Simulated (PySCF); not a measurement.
## Energy and gradient calculation of C₂H₄Cl₂

System: C₂H₄Cl₂, SMILES ClCCCl.
Method: TPSSh/def2-SVPD, RKS (PySCF 2.14.0).

The geometry comes from this level: PBE0-D4/def2-TZVP. Figures and captions count atoms from 1; the log counts them from 0 in places.

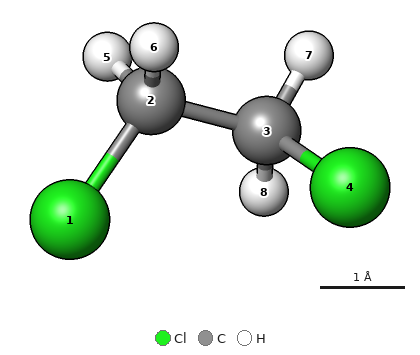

Figure 1. The structure as given in the input (ball-and-stick view, seen at a tilt; atoms are numbered from 1 in the order of the input).

Results in brief

| quantity | value |
| --- | --- |
| outcome | converged |
| total energy | −998.731731 hartree |
| basis functions | 126 |
| largest force | 0.548 eV/Å |
| HOMO | −7.87 eV |
| LUMO | −0.29 eV |
| dipole moment | 2.79 D |
| hardware | 1 thread of Arm Neoverse V2, 24 GiB of memory available, shared host |
| wall time | 89 s |
| peak memory | 1.3 GiB |

Input file (run.py)
```python
import pyscf.grad
from pyscf import gto, dft

mol = gto.Mole()
mol.atom = '''
Cl      -2.043530       0.146710      -0.469250
C       -0.462920       0.562090       0.226000
C        0.627600      -0.371560      -0.222240
Cl       0.432340      -2.010930       0.432390
H       -0.226170       1.575680      -0.101920
H       -0.570340       0.551100       1.309740
H        1.589520       0.001780       0.133100
H        0.653500      -0.454880      -1.307840
'''
mol.verbose = 4
mol.max_memory = 1860
mol.basis = 'def2-svpd'
mol.build()

myscf = dft.RKS(mol)
myscf.xc = 'tpssh'
myscf.conv_tol = 1e-10
myscf.grids.level = 5
myscf.kernel()
if not myscf.converged:
    myscf = myscf.newton().run(myscf.mo_coeff, myscf.mo_occ)

e_final = myscf.e_tot
print('Final energy', e_final)
grad = myscf.Gradients().kernel()
dip = myscf.dip_moment()
pop, q = myscf.mulliken_pop()
```

Command:
```bash
OMP_NUM_THREADS=1 python run.py
```

Output
```
PySCF version 2.14.0

[INPUT] num. atoms = 8
[INPUT] num. electrons = 50
[INPUT] charge = 0
[INPUT] spin (= nelec alpha-beta = 2S) = 0
[INPUT] symmetry False subgroup None
[INPUT] Mole.unit = angstrom
[INPUT] Symbol           X                Y                Z      unit          X                Y                Z       unit  Magmom
[INPUT]  1 Cl    -2.043530000000   0.146710000000  -0.469250000000 AA   -3.861712027332   0.277241719735  -0.886753983952 Bohr   0.0
[INPUT]  2 C     -0.462920000000   0.562090000000   0.226000000000 AA   -0.874792017584   1.062196157357   0.427078104152 Bohr   0.0
[INPUT]  3 C      0.627600000000  -0.371560000000  -0.222240000000 AA    1.185992115777  -0.702146638843  -0.419972733923 Bohr   0.0
[INPUT]  4 Cl     0.432340000000  -2.010930000000   0.432390000000 AA    0.817004192694  -3.800106955672   0.817098679001 Bohr   0.0
[INPUT]  5 H     -0.226170000000   1.575680000000  -0.101920000000 AA   -0.427399357593   2.977603659955  -0.192600886616 Bohr   0.0
[INPUT]  6 H     -0.570340000000   0.551100000000   1.309740000000 AA   -1.077786397884   1.041428067248   2.475049894388 Bohr   0.0
[INPUT]  7 H      1.589520000000   0.001780000000   0.133100000000 AA    3.003757469519   0.003363712502   0.251522547180 Bohr   0.0
[INPUT]  8 H      0.653500000000  -0.454880000000  -1.307840000000 AA    1.234936022403  -0.859598619542  -2.471459414751 Bohr   0.0

nuclear repulsion = 203.328104772751
number of shells = 54
number of NR pGTOs = 190
number of NR cGTOs = 126
basis = def2-svpd
ecp = {}

******** <class 'pyscf.dft.rks.RKS'> ********
method = RKS
initial guess = minao
damping factor = 0
level_shift factor = 0
DIIS = <class 'pyscf.scf.diis.CDIIS'>
diis_start_cycle = 1
diis_space = 8
diis_damp = 0
SCF conv_tol = 1e-10
SCF conv_tol_grad = None
SCF max_cycles = 50
direct_scf = True
direct_scf_tol = 1e-13
XC library pyscf.dft.libxc version 7.0.0
    S. Lehtola, C. Steigemann, M. J.T. Oliveira, and M. A.L. Marques.,  SoftwareX 7, 1–5 (2018)
XC functionals = tpssh
radial grids:
    Treutler-Ahlrichs [JCP 102, 346 (1995); DOI:10.1063/1.469408] (M4) radial grids

becke partition: Becke, JCP 88, 2547 (1988); DOI:10.1063/1.454033
pruning grids: <function nwchem_prune>
grids dens level: 5
symmetrized grids: False
atomic radii adjust function: <function treutler_atomic_radii_adjust>
small_rho_cutoff = 0
Set gradient conv threshold to 1e-05
Initial guess from minao.
tot grids = 266216
init E= -998.918785406162
  HOMO = -0.333010325884824  LUMO = -0.0521331604847997  gap/eV = 7.64306
cycle= 1 E= -998.717930491856  delta_E= 0.201  |g|= 0.207  |ddm|= 3.33
  HOMO = -0.260048107590894  LUMO = -0.00444277205584731  gap/eV = 6.95538
cycle= 2 E= -998.717041875651  delta_E= 0.000889  |g|= 0.225  |ddm|= 0.876
  HOMO = -0.287173475690727  LUMO = -0.00690725376245283  gap/eV = 7.62643
cycle= 3 E= -998.730853273257  delta_E= -0.0138  |g|= 0.0572  |ddm|= 0.446
  HOMO = -0.290629280418541  LUMO = -0.0122876839376285  gap/eV = 7.57406
cycle= 4 E= -998.731646502715  delta_E= -0.000793  |g|= 0.0179  |ddm|= 0.0854
  HOMO = -0.289103921433943  LUMO = -0.0104582269218483  gap/eV = 7.58234
cycle= 5 E= -998.731727354567  delta_E= -8.09e-05  |g|= 0.00348  |ddm|= 0.0301
  HOMO = -0.289369362265841  LUMO = -0.0105766831755085  gap/eV = 7.58634
cycle= 6 E= -998.731730511469  delta_E= -3.16e-06  |g|= 0.000598  |ddm|= 0.00798
  HOMO = -0.289325527869728  LUMO = -0.0105614929559694  gap/eV = 7.58556
cycle= 7 E= -998.731730613949  delta_E= -1.02e-07  |g|= 9.17e-05  |ddm|= 0.00119
  HOMO = -0.289317556380874  LUMO = -0.0105601383471186  gap/eV = 7.58538
cycle= 8 E= -998.73173061643  delta_E= -2.48e-09  |g|= 2.02e-05  |ddm|= 0.000198
  HOMO = -0.289318479514253  LUMO = -0.0105607897421867  gap/eV = 7.58538
cycle= 9 E= -998.731730616545  delta_E= -1.15e-10  |g|= 2.36e-06  |ddm|= 3.87e-05
  HOMO = -0.289318460371495  LUMO = -0.0105606738404855  gap/eV = 7.58539
cycle= 10 E= -998.731730616546  delta_E= -9.09e-13  |g|= 4.58e-07  |ddm|= 6.78e-06
  HOMO = -0.289318528267376  LUMO = -0.0105607366113656  gap/eV = 7.58539
```

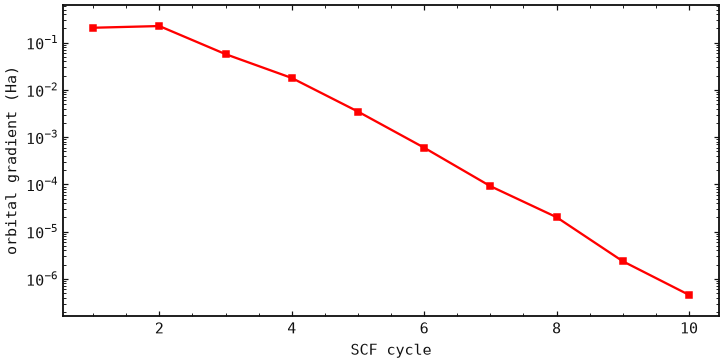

Figure 2. Convergence of the self-consistent field: orbital gradient against the SCF cycle. The residual falls almost steadily, with no more than small rises.

```
Extra cycle  E= -998.731730616548  delta_E= -2.27e-12  |g|= 4.02e-07  |ddm|= 1.75e-06
converged SCF energy = -998.731730616548
Final energy -998.7317306165484

******** <class 'pyscf.grad.rks.Gradients'> for <class 'pyscf.dft.rks.RKS'> ********
unit = Eh/Bohr
grid_response = False
--------------- RKS gradients ---------------
         x                y                z
0 Cl     0.0096647747     0.0021365955     0.0039360381
1 C    -0.0041577591    -0.0019427496    -0.0026681403
2 C    -0.0013698611    -0.0044602843     0.0025388391
3 Cl     0.0007883525     0.0099609775    -0.0036973118
4 H    -0.0010432460    -0.0045476523     0.0015424264
5 H     0.0007858401    -0.0001381508    -0.0048895148
6 H    -0.0043196067    -0.0016553947    -0.0016654923
7 H    -0.0003465734     0.0006476049     0.0049032231
----------------------------------------------
Dipole moment(X, Y, Z, Debye):  1.82112,  2.10708,  0.04167
 ** Mulliken pop  **
pop of  0 Cl 1s           1.99935
pop of  0 Cl 2s           1.98441
pop of  0 Cl 3s           1.27008
pop of  0 Cl 4s           0.69158
pop of  0 Cl 5s           0.00430
pop of  0 Cl 2px          1.97318
pop of  0 Cl 2py          1.97777
pop of  0 Cl 2pz          1.97710
pop of  0 Cl 3px          0.61767
pop of  0 Cl 3py          0.77748
pop of  0 Cl 3pz          0.75325
pop of  0 Cl 4px          0.85325
pop of  0 Cl 4py          1.13055
pop of  0 Cl 4pz          1.09663
pop of  0 Cl 5px          0.06506
pop of  0 Cl 5py          0.07750
pop of  0 Cl 5pz          0.07437
pop of  0 Cl 3dxy         0.00706
pop of  0 Cl 3dyz         0.00135
pop of  0 Cl 3dz^2        0.00439
pop of  0 Cl 3dxz         0.00991
pop of  0 Cl 3dx2-y2      0.00998
pop of  0 Cl 4dxy         0.01414
pop of  0 Cl 4dyz         0.00260
pop of  0 Cl 4dz^2        0.00933
pop of  0 Cl 4dxz         0.01133
pop of  0 Cl 4dx2-y2      0.00593
pop of  1 C 1s            1.98582
pop of  1 C 2s            0.95385
pop of  1 C 3s           -0.20243
pop of  1 C 4s            0.04287
pop of  1 C 2px           0.59652
pop of  1 C 2py           0.72942
pop of  1 C 2pz           0.72929
pop of  1 C 3px           0.22410
pop of  1 C 3py           0.34214
pop of  1 C 3pz           0.35468
pop of  1 C 3dxy          0.00950
pop of  1 C 3dyz          0.00428
pop of  1 C 3dz^2         0.01168
pop of  1 C 3dxz          0.00821
pop of  1 C 3dx2-y2       0.01127
pop of  1 C 4dxy         -0.02297
pop of  1 C 4dyz          0.03906
pop of  1 C 4dz^2         0.00542
pop of  1 C 4dxz          0.00985
pop of  1 C 4dx2-y2       0.03276
pop of  2 C 1s            1.98582
pop of  2 C 2s            0.95385
pop of  2 C 3s           -0.20246
pop of  2 C 4s            0.04287
pop of  2 C 2px           0.73539
pop of  2 C 2py           0.58683
pop of  2 C 2pz           0.73302
pop of  2 C 3px           0.34526
pop of  2 C 3py           0.21699
pop of  2 C 3pz           0.35865
pop of  2 C 3dxy          0.01019
pop of  2 C 3dyz          0.00780
pop of  2 C 3dz^2         0.01162
pop of  2 C 3dxz          0.00465
pop of  2 C 3dx2-y2       0.01069
pop of  2 C 4dxy         -0.01390
pop of  2 C 4dyz         -0.00324
pop of  2 C 4dz^2         0.00547
pop of  2 C 4dxz          0.05198
pop of  2 C 4dx2-y2       0.02380
pop of  3 Cl 1s           1.99935
pop of  3 Cl 2s           1.98441
pop of  3 Cl 3s           1.27008
pop of  3 Cl 4s           0.69158
pop of  3 Cl 5s           0.00430
pop of  3 Cl 2px          1.97802
pop of  3 Cl 2py          1.97282
pop of  3 Cl 2pz          1.97721
pop of  3 Cl 3px          0.78628
pop of  3 Cl 3py          0.60501
pop of  3 Cl 3pz          0.75711
pop of  3 Cl 4px          1.14352
pop of  3 Cl 4py          0.83383
pop of  3 Cl 4pz          1.10307
pop of  3 Cl 5px          0.08068
pop of  3 Cl 5py          0.06141
pop of  3 Cl 5pz          0.07484
pop of  3 Cl 3dxy         0.00603
pop of  3 Cl 3dyz         0.00999
pop of  3 Cl 3dz^2        0.00442
pop of  3 Cl 3dxz         0.00077
pop of  3 Cl 3dx2-y2      0.01147
pop of  3 Cl 4dxy         0.01304
pop of  3 Cl 4dyz         0.01224
pop of  3 Cl 4dz^2        0.00893
pop of  3 Cl 4dxz         0.00161
pop of  3 Cl 4dx2-y2      0.00752
pop of  4 H 1s            0.76585
pop of  4 H 2s            0.03906
pop of  4 H 2px           0.00359
pop of  4 H 2py           0.01280
pop of  4 H 2pz           0.00509
pop of  4 H 3px          -0.00628
pop of  4 H 3py           0.03557
pop of  4 H 3pz           0.00089
pop of  5 H 1s            0.76627
pop of  5 H 2s            0.03681
pop of  5 H 2px           0.00336
pop of  5 H 2py           0.00395
pop of  5 H 2pz           0.01417
pop of  5 H 3px           0.00406
pop of  5 H 3py           0.00036
pop of  5 H 3pz           0.04957
pop of  6 H 1s            0.76585
pop of  6 H 2s            0.03907
pop of  6 H 2px           0.01202
pop of  6 H 2py           0.00420
pop of  6 H 2pz           0.00527
pop of  6 H 3px           0.02811
pop of  6 H 3py           0.00021
pop of  6 H 3pz           0.00186
pop of  7 H 1s            0.76627
pop of  7 H 2s            0.03681
pop of  7 H 2px           0.00390
pop of  7 H 2py           0.00333
pop of  7 H 2pz           0.01425
pop of  7 H 3px           0.00124
pop of  7 H 3py           0.00282
pop of  7 H 3pz           0.04993
 ** Mulliken atomic charges  **
charge of    0Cl =     -0.39955
charge of    1C =      0.13466
charge of    2C =      0.13471
charge of    3Cl =     -0.39956
charge of    4H =      0.14342
charge of    5H =      0.12145
charge of    6H =      0.14342
charge of    7H =      0.12144
```

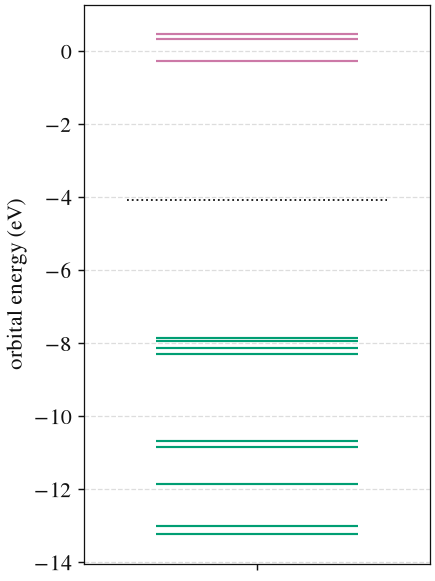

Figure 3. Orbital energies near the frontier; the dotted line parts filled from empty levels, and levels within 0.02 eV of each other stand side by side. Highest filled −7.87 eV, lowest empty −0.29 eV, 7.58 eV apart.
